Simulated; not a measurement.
# K_Al (−2) in a 80-atom cell of Al2O3 (R-3c), part 2 of 2

How does the lattice of Al2O3 (R-3c) respond to K_Al at charge −2, and which states lie at the filling edge? The model is a cell of 80 host atoms with 1 Al taken out and 1 K put in.

Plane-wave PAW DFT, PBEsol; relaxation and single points of a defect supercell at fixed charge in a uniform background.

So far: Set-up; Relaxation, PBEsol.

## 3. Single point on the relaxed structure

Level of this step: plane-wave PAW DFT, PBEsol; single point of a charged defect supercell on the structure relaxed with PBEsol; PAW set soft_1.

Defect states can disperse in a cell of this size, so the energy is taken again at a 2×2×2 shifted mesh, on the relaxed structure. This run also reports how far each state near the gap is spread.

The sampling is now a 2×2×2 shifted mesh.

The input, qm2.point/input.yaml:

```yaml
crystal:
  checkpoint: "../qm2.relax.run"
  host: checkpoint
total_charge: -2
basis:
  ecutwfc: 420
  xc_grid: 2
hamiltonian:
  xc: pbesol
  pseudopotentials: { kind: paw, paw: { folder: soft_1 }, xc_functional: pbe }
kpoints:
  mp_grid: { grid: [2, 2, 2], shift: [0.5, 0.5, 0.5] }
scf:
  occupations: { method: fermi_dirac, width: 0.01 }
  max_iter: 60
output:
  forces: true
  eigenvalues: true
  charged_corrections:
    epsilon: [3.29, 3.29, 3.26]
    static_epsilon: [9.66, 9.66, 11.75]
    defect_position: [0.426023, 0.426023, 0.426023]
  eigenstates: { localisation: true }
  populations: true
checkpoint:
  read: "../qm2.relax.run"
  write: "../qm2.point.run"
  compress: false
  write_wavefunctions: false
  write_every: 100000
```

Command:

```
$ dft run input.yaml --threads 4 --pin off --max-ram 7536MiB --backend cpu --events-out ev --progress --plain --runs-dir out
```

Numbers of over 12 decimals in the logs are rounded to 6 here.

What it wrote:

```text
[...]
Warning: the atoms were moved onto the symmetric positions of the space group found under crystal.symmetry.tolerance 1.0e-5 (fractional; [...]
Warning: checkpoint.read: the run can stay near the saved state's solution: 40 site(s) moved relative to the saved geometry (max |Δs| = 5.675e-6 fractional); [...]
crystal.checkpoint: the structure is that of <dir>, a `relax` run, at its step 7: its result, under pbesol at a charge of -2 e; 80 atoms read, 0 with a starting moment; crystal.structure_sha256 for this input is
[...]
Crystal: 80 atoms, lattice volume = 684.717 Å³
Basis set: ecut = 420 eV, 13355 PW (Γ), exchange–correlation on 144×144×144 points (8 copies of the dense FFT grid, shifted against one another)
Bands: 276, of which v1, the nominal top of the filled ones, is band 196 counted from 1 (195 counted from 0)
Symmetry: 3 space group operations
[...]
k-points: 2 of 8 (time reversal used)
[...]
iter 1 solved again at ethr=1.66e-7 eV; its pass at ethr=3.10e-3 eV (dr2=6.51e-4 eV) is discarded
[...]
SCF iter   6: F=-44794.772803 eV  HF=-44794.772803 eV  |F-HF|=2.27e-9  |Δ(HF+E_count)|=   5.79e-8  Δρ=1.13e-6  dr2=6.88e-9  ethr=2.55e-11  ⟨swp⟩=2.0  Hψ=1756  notcnv=0
SCF 1 converged in 6 iterations: F = -44794.772803 eV  dr2 = 6.88e-9
[...]
SCF converged after 6 iterations
Free energy (F): -44794.772803 eV
[...]
Internal energy: -44794.772803 eV  (E = F + TS)
E sigma→0 (E₀):  -44794.772803 eV
Fermi energy:    11.372521 eV
[...]
--- Forces (eV/Å), atoms counted from 1 ---
  atom   1  Al    -0.00000000    -0.00000000     0.00279647
  atom   2  K     -0.00000000    -0.00000000     0.01858856
  [... 15 atoms left out ...]
  atom  18  O     -0.00376136     0.00387403     0.00733992
  [... 1 atom left out ...]
  atom  20  O     -0.01223870     0.01057097    -0.02273817
  [... 4 atoms left out ...]
  atom  25  O      0.00523569     0.00132042     0.00733992
  atom  26  O      0.01527408     0.00531354    -0.02273817
  [... 20 atoms left out ...]
  atom  47  O     -0.00147433    -0.00519445     0.00733992
  [... 1 atom left out ...]
  atom  49  O     -0.00303538    -0.01588451    -0.02273817
  [... 3 atoms left out ...]
  atom  53  Al    -0.00294679     0.00094211     0.00710902
  [... 9 atoms left out ...]
  atom  63  Al     0.00065750    -0.00302305     0.00710902
  [... 17 atoms left out ...]
  max |Σ_I F_I| component: 3.76e-6 eV/Å
[...]
F Makov-Payne    = n/a  (the rows are of the electrons' constant alone; dft place-levels tells what screens the charge)
[...]
--- Band table (eV) ---
[...]
--- Löwdin populations: 80 sites ---
  site symbol       q [e]
     0     Al      1.7897
     1      K      8.0551
  [... 15 atoms left out ...]
    17      O      6.8378
  [... 1 atom left out ...]
    19      O      6.8828
  [... 4 atoms left out ...]
    24      O      6.8378
    25      O      6.8828
  [... 20 atoms left out ...]
    46      O      6.8378
  [... 1 atom left out ...]
    48      O      6.8828
  [... 3 atoms left out ...]
    52     Al      1.7734
  [... 9 atoms left out ...]
    62     Al      1.7734
  [... 17 atoms left out ...]
  spilling = 0.008246 (of n_electrons = 392.000000)
```

Run time: 38 s. Hardware: 4 threads of Arm Neoverse V1, shared host; peak memory 2.1 GiB; 2.4 min of CPU time.

In the SCF lines HF is the Harris–Foulkes energy and dr2 the Hartree energy of the density residual, in eV; the loop may stop once dr2 is under the threshold and the program's other checks hold. Hψ counts applications of the Hamiltonian.

Under PBEsol at a 2×2×2 shifted mesh the largest force component on this structure is 0.02 eV/Å.

States next to the filling edge at the first k-point, on the run's own zero (eigenstates.tsv). The participation number counts the atoms that a state is spread over, of 80; bands count from 0.

```
spin  band  energy (eV)  occupation  participation  largest share on  share
both   190        7.782        2.00           14.7               O18   0.13
both   191        7.798        2.00            8.9               O18   0.19
both   192        7.865        2.00            8.7               O18   0.19
both   193        8.110        2.00           10.9               O20   0.16
both   194        8.718        2.00            8.0               O20   0.18
both   195        8.740        2.00            8.3               O20   0.18
both   196       14.004        0.00           76.9               O38   0.02
both   197       15.468        0.00           76.9               O15   0.02
both   198       16.386        0.00           67.4               O38   0.02
both   199       16.565        0.00           60.5               O16   0.03
both   200       16.600        0.00           64.3              Al12   0.03
```

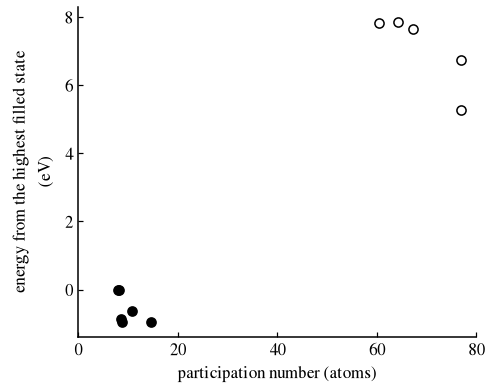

States next to the filling edge at the first k-point: energy against spread. Filled marks are occupied, open marks empty.

Under PBEsol at the first k-point of a 2×2×2 shifted mesh, the highest filled state is spread over 8 of 80 atoms, and the lowest empty one, 5.26 eV above it, is spread over 77 of 80 atoms.

Löwdin populations of the atoms near the centre, and their excess over far atoms of the same element, which can also hold differences between inequivalent host sites (the log counts sites from 0):

```
atom  distance from the centre (Å)  electrons  excess
  K2                          0.47      8.055       -
 O18                          2.13      6.838   0.055
 O47                          2.13      6.838   0.055
 O25                          2.13      6.838   0.055
 O49                          2.28      6.883   0.100
 O20                          2.28      6.883   0.100
 O26                          2.28      6.883   0.100
 Al1                          2.50      1.790   0.031
```

From the caveats of place-levels on the PBEsol run of this state at a 2×2×2 shifted mesh, each cut to its opening words:

- charge −2: it parts from the run at its places by a charge that spreads by about 2.2 Å along one vector (1.4 Å or more is wide), by its potential at epsilon [3.29, 3.29, [...]
- charge −2: its alignment with the host at atomic sites is doubtful: the mean over the far sites moves by -0.1053 eV from their farther parts to their nearer, more than [...]
- charge −2: its displacements don't fall off away from the defect: farther atoms stand 0.022 Å off the host's places

## 4. Results

- charge: −2
- total moment: none, the run has no spin polarisation
- energy gained in the first finished relaxation of this state as set up: 12.06 eV, from the randomly displaced start
- largest displacement from the ideal sites: 0.47 Å
- neighbours of K2: O 2.15, O 2.15, O 2.15, O 2.47, O 2.47, O 2.47 Å
- move of K2 off its site: 0.47 Å
- highest filled state at the first k-point: spread over 8 of 80 atoms
- lowest empty state at the first k-point: 5.26 eV above it, spread over 77 of 80 atoms

In words: At charge −2 the cell relaxes by 12.06 eV from its start (a figure that depends in part on that start) in its first finished relaxation; after the last one (PBEsol) atoms stand up to 0.47 Å from the ideal sites; at the first k-point the highest filled state is spread over 8 of 80 atoms and the lowest empty one lies 5.26 eV above it. place-levels (PBEsol) holds charge −2 at 0 μB, and puts (−1/−2) at 1.64 eV above the valence top, with a gap of 6.04 eV. The energy fell by 12.061 eV from the randomly displaced start; against the sites as typed, K2 ends farthest off, by 0.47 Å, once the mean shift is taken out. Against a neutral run at the same places, place-levels reads the difference in charge as wide (2.21 Å where it is widest against the cell, wide from 1.36 Å); the carrier so read can be that of either run. What this leaves open: PBEsol makes the gap too small and tends to spread out bound carriers.

[Logs are printed without paths, hosts, clocks, repeated set-up lines and the standing remarks that a program may print on its own settings, such as how far it seeks lower states.]

[Hosts, paths, dates, database ids (printed as entryN), source tags and the programs' standing remarks are cut or masked in the printed files.]

[A defect's name tells the site on which it was built; relaxed atoms can leave that site.]

[For some hosts the program warned that the k-mesh of the response run may be too coarse for force constants and the static dielectric constant; such warnings are not shown here.]
